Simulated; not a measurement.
# MgO: C on a O site, part 2 of 3

What does C on a O site do to the electrons of MgO? The defect is relaxed in a supercell and its densities are compared with the perfect crystal's.

DFT PBE, scalar-relativistic, plane waves, PAW.

## 4. The neutral defect

The input, input.yaml:

```yaml
crystal:
  lattice:
    - [-4.96168, 2.864628, -4.982882]
    - [4.96168, -2.864628, -4.982882]
    - [-4.96168, -8.593883, 4.982881]
  atoms:
    - { symbol: Mg, position: [1.0069496477, 0.8462387645, 0.8329030032], spin: 0.2 }
    - { symbol: Mg, position: [0.5031830124, 0.3390923062, 0.8330533914] }
    - { symbol: Mg, position: [0.1619982265, 0.4988309822, 0.6636583412] }
    - { symbol: Mg, position: [0.6654209381, 0.9959098209, 0.6665761291] }
    - { symbol: Mg, position: [0.32989246, 0.1646051175, 0.4974819629] }
    - { symbol: Mg, position: [0.8311320962, 0.662880237, 0.4998015685] }
    - { symbol: Mg, position: [0.4982414507, 0.8303333536, 0.3330757237] }
    - { symbol: Mg, position: [0.998376759, 0.3303853848, 0.3332079345] }
    - { symbol: Mg, position: [0.6654170211, 0.5001951919, 0.1686227877] }
    - { symbol: Mg, position: [0.1642561863, 0.9964409043, 0.1665278914] }
    - { symbol: Mg, position: [0.8317593184, 0.1626821946, -0.0003767359] }
    - { symbol: Mg, position: [0.3314167301, 0.6683171944, 0.0026348164] }
    - { symbol: Mg, position: [0.5605133752, 0.7612438538, 0.8337185453], spin: 0.2 }
    - { symbol: Mg, position: [0.0866236497, 0.2580093835, 0.8331306593] }
    - { symbol: Mg, position: [0.749754361, 0.3951562049, 0.6575358846], spin: 0.2 }
    - { symbol: Mg, position: [0.2473565617, 0.9222932325, 0.6646315298] }
    - { symbol: Mg, position: [0.9138530184, 0.0748812242, 0.4957471341] }
    - { symbol: Mg, position: [0.4179843761, 0.5819432307, 0.5015559878] }
    - { symbol: Mg, position: [0.0835996367, 0.7460557825, 0.3342445857] }
    - { symbol: Mg, position: [0.5825709792, 0.2450950715, 0.3319861766] }
    - { symbol: Mg, position: [0.2508432079, 0.4125242657, 0.1703726637] }
    - { symbol: Mg, position: [0.7494693304, 0.9137816648, 0.1648040038] }
    - { symbol: Mg, position: [0.4150208, 0.0906556374, 0.0017558802] }
    - { symbol: Mg, position: [0.9247004371, 0.5716198035, 0.0086368274], spin: 0.2 }
    - { symbol: C, position: [0.7846799056, 0.6277623009, 0.8326205615], spin: 0.96 }
    - { symbol: O, position: [0.2998731476, 0.1355149906, 0.8332212619] }
    - { symbol: O, position: [0.9693147628, 0.2910743089, 0.6602205657] }
    - { symbol: O, position: [0.4586561673, 0.8018692568, 0.6634701465] }
    - { symbol: O, position: [0.1311910083, 0.9645623635, 0.496585592] }
    - { symbol: O, position: [0.6325946701, 0.4612072037, 0.4987753844] }
    - { symbol: O, position: [0.3000438851, 0.6307655788, 0.3343962775] }
    - { symbol: O, position: [0.7988424056, 0.1295931891, 0.3319583831] }
    - { symbol: O, position: [0.4673953045, 0.3013072865, 0.1696424351] }
    - { symbol: O, position: [0.9669015379, 0.7959241583, 0.1677051932] }
    - { symbol: O, position: [0.6279706707, 0.9725039614, 0.0033528417] }
    - { symbol: O, position: [0.1415052347, 0.4644534721, 0.0058759183] }
    - { symbol: O, position: [0.3723525836, 0.5489006845, 0.8331850224] }
    - { symbol: O, position: [0.8855762724, 0.0586969357, 0.833101576] }
    - { symbol: O, position: [0.5446076699, 0.2094534986, 0.6635398364] }
    - { symbol: O, position: [0.0496667893, 0.7193024814, 0.6657900437] }
    - { symbol: O, position: [0.7142148868, 0.8786489645, 0.4994343248] }
    - { symbol: O, position: [0.2164592511, 0.3826876468, 0.4990250531] }
    - { symbol: O, position: [0.8829098775, 0.5475203598, 0.3339382375] }
    - { symbol: O, position: [0.3821877157, 0.0467999299, 0.3322050204] }
    - { symbol: O, position: [0.0477419618, 0.2125528574, 0.1667372191] }
    - { symbol: O, position: [0.5504677502, 0.7168055239, 0.1672473013] }
    - { symbol: O, position: [0.2161954216, 0.8861672578, 0.0002949783] }
    - { symbol: O, position: [0.714227008, 0.3794840328, 0.0025013489] }
magnetization:
  spin_polarized: true
basis:
  ecutwfc: 420
  fft_grid_basis: typed
kpoints:
  mp_grid: { grid: [2, 2, 2] }
hamiltonian:
  xc: pbe
  pseudopotentials: { kind: paw }
scf:
  occupations: { method: gaussian, width: 0.05 }
output:
  forces: true
  stress: false
  eigenvalues: true
  bader: true
  write_density: true
  volumetric_format: npy
  populations: true
```

Launch:

```console
dft run input.yaml --threads 4 --pin off --max-ram 10240MiB --backend cpu --events-out ev --progress --plain --runs-dir out
```

Standard output, cut to the lines that bear on the results:

```text
Warning: RAYON_NUM_THREADS=4 ignored (pool sized by the plan → 4); use --threads N
[...]
Pseudopotentials: kind: paw
Pseudopotential: Mg, paw, valence charge 10, recommended cutoff 420 eV (normal), Mg.paw
Pseudopotential: C, paw, valence charge 4, recommended cutoff 420 eV (normal), C.paw
Pseudopotential: O, paw, valence charge 6, recommended cutoff 420 eV (normal), O.paw
Functional definition: PBE
[...]
Crystal: 48 atoms, lattice volume = 566.588 Å³
[...]
    37      O     -1.6989     0.0059     0.0192
    38      O     -1.6923     0.0059     0.0399
    39      O     -1.6938     0.0057     0.0346
    40      O     -1.7036     0.0058     0.0003
    41      O     -1.7015     0.0059     0.0002
    42      O     -1.7025     0.0059     0.0010
    43      O     -1.7024     0.0059     0.0010
    44      O     -1.7036     0.0058     0.0003
    45      O     -1.7015     0.0059     0.0002
    46      O     -1.6937     0.0057     0.0354
    47      O     -1.6916     0.0058     0.0412
  estimated error of the sums over rays = 3.6e-4 e
```

Run time: 2.8 min. Hardware: 4 threads of Arm Neoverse V2, shared host; peak memory 3.3 GiB.

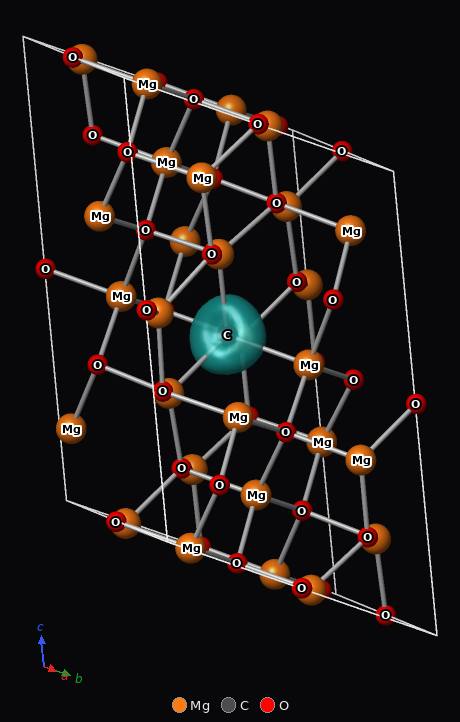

Spin density (up less down): teal surfaces at +0.2 (nothing reaches −0.2) e/Å³, in the supercell (defect at the centre) seen slightly off an axis.

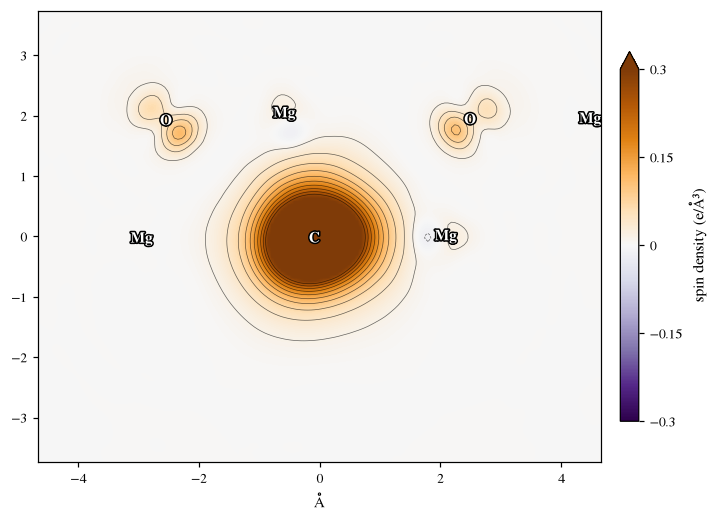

Second picture: a map on a plane through the defect site (centre) and two of its neighbours.

> How large is the moment, and where does it sit?

The supercell carries 2.0 μB.
The unpaired spin is localised: about 90 % lies on the atoms within 3.2 Å of the site, which are 20 % of all atoms; mostly on the C atom at the site (80 %).

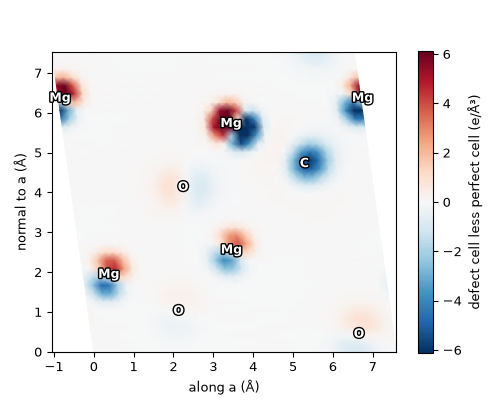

Density of the defect cell less that of the perfect one in a lattice plane of the grid's cell (edges 7.59 and 7.59 Å, at 0.833 of the third edge), which holds Mg and C and O; moved atoms show as pairs of gain and loss.

## 5. Energy-resolved densities of the defect cell

The input, input.yaml:

```yaml
crystal:
  lattice:
    - [-4.96168, 2.864628, -4.982882]
    - [4.96168, -2.864628, -4.982882]
    - [-4.96168, -8.593883, 4.982881]
  atoms:
    - { symbol: Mg, position: [1.0069496477, 0.8462387645, 0.8329030032], spin: 0.02 }
    - { symbol: Mg, position: [0.5031830124, 0.3390923062, 0.8330533914] }
    - { symbol: Mg, position: [0.1619982265, 0.4988309822, 0.6636583412] }
    - { symbol: Mg, position: [0.6654209381, 0.9959098209, 0.6665761291] }
    - { symbol: Mg, position: [0.32989246, 0.1646051175, 0.4974819629] }
    - { symbol: Mg, position: [0.8311320962, 0.662880237, 0.4998015685] }
    - { symbol: Mg, position: [0.4982414507, 0.8303333536, 0.3330757237] }
    - { symbol: Mg, position: [0.998376759, 0.3303853848, 0.3332079345] }
    - { symbol: Mg, position: [0.6654170211, 0.5001951919, 0.1686227877] }
    - { symbol: Mg, position: [0.1642561863, 0.9964409043, 0.1665278914] }
    - { symbol: Mg, position: [0.8317593184, 0.1626821946, -0.0003767359] }
    - { symbol: Mg, position: [0.3314167301, 0.6683171944, 0.0026348164] }
    - { symbol: Mg, position: [0.5605133752, 0.7612438538, 0.8337185453] }
    - { symbol: Mg, position: [0.0866236497, 0.2580093835, 0.8331306593] }
    - { symbol: Mg, position: [0.749754361, 0.3951562049, 0.6575358846], spin: 0.01 }
    - { symbol: Mg, position: [0.2473565617, 0.9222932325, 0.6646315298] }
    - { symbol: Mg, position: [0.9138530184, 0.0748812242, 0.4957471341] }
    - { symbol: Mg, position: [0.4179843761, 0.5819432307, 0.5015559878] }
    - { symbol: Mg, position: [0.0835996367, 0.7460557825, 0.3342445857] }
    - { symbol: Mg, position: [0.5825709792, 0.2450950715, 0.3319861766] }
    - { symbol: Mg, position: [0.2508432079, 0.4125242657, 0.1703726637] }
    - { symbol: Mg, position: [0.7494693304, 0.9137816648, 0.1648040038] }
    - { symbol: Mg, position: [0.4150208, 0.0906556374, 0.0017558802] }
    - { symbol: Mg, position: [0.9247004371, 0.5716198035, 0.0086368274], spin: 0.01 }
    - { symbol: C, position: [0.7846799056, 0.6277623009, 0.8326205615], spin: 0.96 }
    - { symbol: O, position: [0.2998731476, 0.1355149906, 0.8332212619] }
    - { symbol: O, position: [0.9693147628, 0.2910743089, 0.6602205657] }
    - { symbol: O, position: [0.4586561673, 0.8018692568, 0.6634701465], spin: 0.01 }
    - { symbol: O, position: [0.1311910083, 0.9645623635, 0.496585592] }
    - { symbol: O, position: [0.6325946701, 0.4612072037, 0.4987753844], spin: 0.02 }
    - { symbol: O, position: [0.3000438851, 0.6307655788, 0.3343962775] }
    - { symbol: O, position: [0.7988424056, 0.1295931891, 0.3319583831] }
    - { symbol: O, position: [0.4673953045, 0.3013072865, 0.1696424351] }
    - { symbol: O, position: [0.9669015379, 0.7959241583, 0.1677051932], spin: 0.02 }
    - { symbol: O, position: [0.6279706707, 0.9725039614, 0.0033528417], spin: 0.01 }
    - { symbol: O, position: [0.1415052347, 0.4644534721, 0.0058759183] }
    - { symbol: O, position: [0.3723525836, 0.5489006845, 0.8331850224], spin: 0.03 }
    - { symbol: O, position: [0.8855762724, 0.0586969357, 0.833101576], spin: 0.02 }
    - { symbol: O, position: [0.5446076699, 0.2094534986, 0.6635398364], spin: 0.03 }
    - { symbol: O, position: [0.0496667893, 0.7193024814, 0.6657900437], spin: 0.03 }
    - { symbol: O, position: [0.7142148868, 0.8786489645, 0.4994343248] }
    - { symbol: O, position: [0.2164592511, 0.3826876468, 0.4990250531] }
    - { symbol: O, position: [0.8829098775, 0.5475203598, 0.3339382375] }
    - { symbol: O, position: [0.3821877157, 0.0467999299, 0.3322050204] }
    - { symbol: O, position: [0.0477419618, 0.2125528574, 0.1667372191] }
    - { symbol: O, position: [0.5504677502, 0.7168055239, 0.1672473013] }
    - { symbol: O, position: [0.2161954216, 0.8861672578, 0.0002949783], spin: 0.03 }
    - { symbol: O, position: [0.714227008, 0.3794840328, 0.0025013489], spin: 0.03 }
magnetization:
  spin_polarized: true
basis:
  ecutwfc: 420
  fft_grid_basis: typed
kpoints:
  mp_grid: { grid: [2, 2, 2] }
hamiltonian:
  xc: pbe
  pseudopotentials: { kind: paw }
scf:
  occupations: { method: gaussian, width: 0.05 }
  n_extra_bands: 18
output:
  forces: true
  stress: false
  eigenvalues: true
  bader: false
  write_density: false
  volumetric_format: npy
  populations: true
  band_densities:
    - { e_range: [-0.88, -0.27] }
    - { e_range: [0.27, 0.88] }
    - { e_range: [-0.42, -0.25] }
    - { e_range: [0.25, 0.5] }
    - { e_range: [-0.89, -0.74] }
    - { e_range: [-1.68, -1.31] }
  dos:
    e_range: [-30, 8]
    de: 0.02
    method: { smearing: { sigma: 0.03, scheme: gaussian } }
    projected: { site_lists: { C: [C], Mg: [Mg], O: [O] } }
checkpoint:
  read: start.run
  write: ck
  compress: false
  write_wavefunctions: false
  write_every: 100000
```

Launch:

```console
dft run input.yaml --threads 4 --pin off --max-ram 10240MiB --backend cpu --events-out ev --progress --plain --runs-dir out
```

Standard output, cut to the lines that bear on the results:

```text
Warning: the band count 209 (scf.n_extra_bands) hosts the net moment |M| = 1.2300 μB (N_el = 382) but caps the reachable moment at 2·n_bands − N_el = 36.0000 μB, below the 240 bands that the automatic rule leaves for it — a moment growing past the seed, or the majority channel's smearing [...]
Warning: checkpoint.read: spin seed differs: saved 4764181eab80…, current f982a5341c9c…; the loaded state replaces the seed-built initial guess (but the starting_ns of a DFT+U solve that opens without the state's occupation matrices), so the run may converge into the producing seed's [...]
Warning: RAYON_NUM_THREADS=4 ignored (pool sized by the plan → 4); use --threads N
[...]
    43      O      7.4006     0.0009
    44      O      7.4003     0.0005
    45      O      7.4020     0.0004
    46      O      7.3894     0.0303
    47      O      7.3883     0.0355
  spilling = 0.008447 (of n_electrons = 382.000000)
--- Band densities, each state counted as filled ---
  window                                       electrons  max residual (eV)  cut levels
  e_range: [-0.88, -0.27]            1.000000 + 1.000000             9.2e-7           0
  e_range: [0.27, 0.88]              0.000000 + 2.000000             8.7e-7           0
  e_range: [-0.42, -0.25]            0.000000 + 1.000000             9.1e-7           0
  e_range: [0.25, 0.5]               0.000000 + 2.000000             8.7e-7           0
  e_range: [-0.89, -0.74]            1.000000 + 0.000000             9.2e-7           0
  e_range: [-1.68, -1.31]            2.000000 + 0.000000             1.2e-6           0
```

It took 2.2 min on 4 threads of Arm Neoverse V2, shared host; peak memory 3.3 GiB.

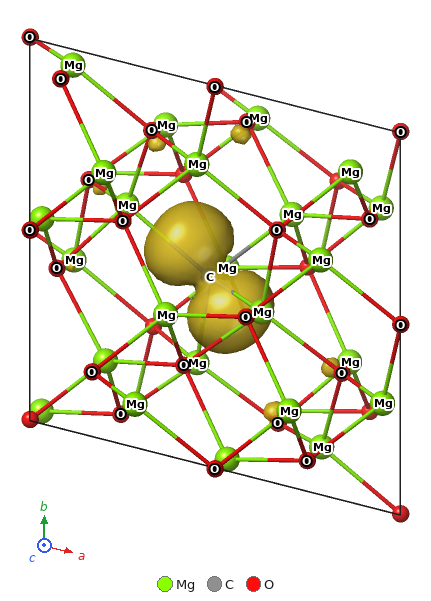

Density of the Kohn–Sham states between −0.42 and −0.25 eV from the Fermi level, scaled to one electron: yellow surface at 0.04 1/Å³, in the supercell (defect at the centre) seen along the c axis.

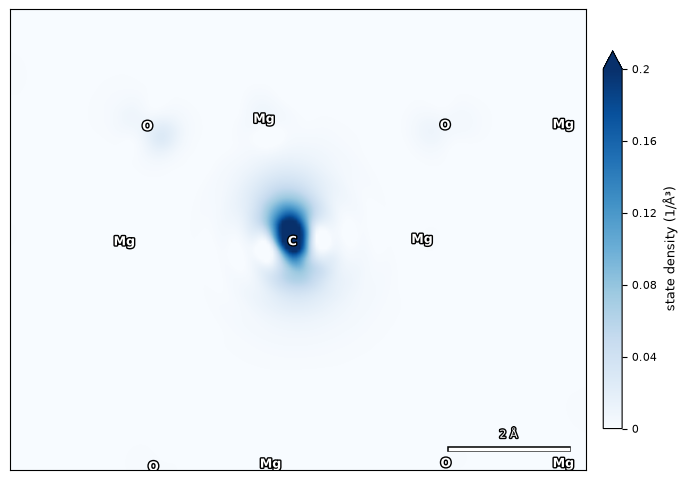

Also shown: a map on a plane through the defect site (centre) and two of its neighbours.

> Is this a localised defect state, and where does it sit?

The state is localised: about 80 % lies on the atoms within 3.2 Å of the site, which are 20 % of all atoms; mostly on the C atom at the site (75 %). Its character is C 2p (80 %) and O 2p (15 %). The window holds 1 spin-orbital, filled, all of one spin. The perfect supercell's gap is 3.5 eV at this level.

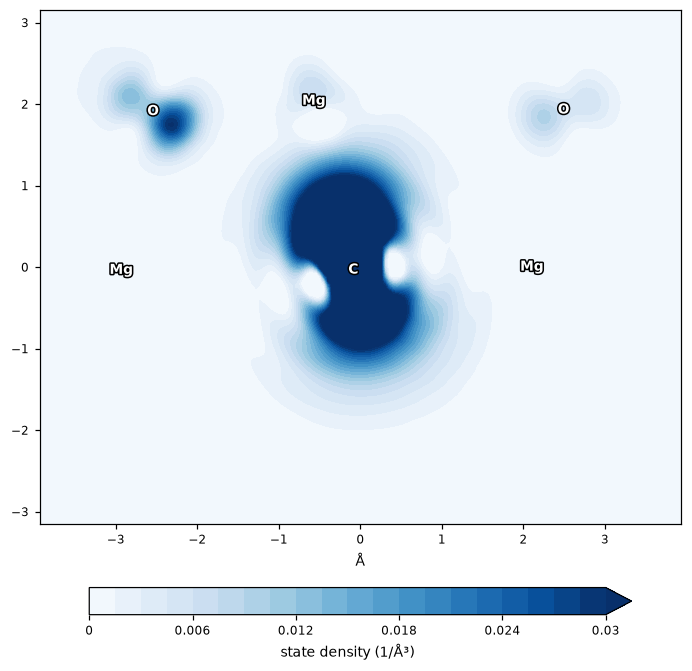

Density of the Kohn–Sham states between −0.89 and −0.74 eV from the Fermi level, scaled to one electron: a map on a plane through the defect site (centre) and two of its neighbours.

> Is this a localised defect state, and where does it sit?

The state is localised: about 80 % lies on the atoms within 3.2 Å of the site, which are 20 % of all atoms; mostly on the C atom at the site (70 %).
Its character is C 2p (80 %) and O 2p (20 %).
The window holds 1 spin-orbital, filled, all of one spin.
The perfect supercell's gap is 3.5 eV at this level.

(Part 2 of 3 ends here.)
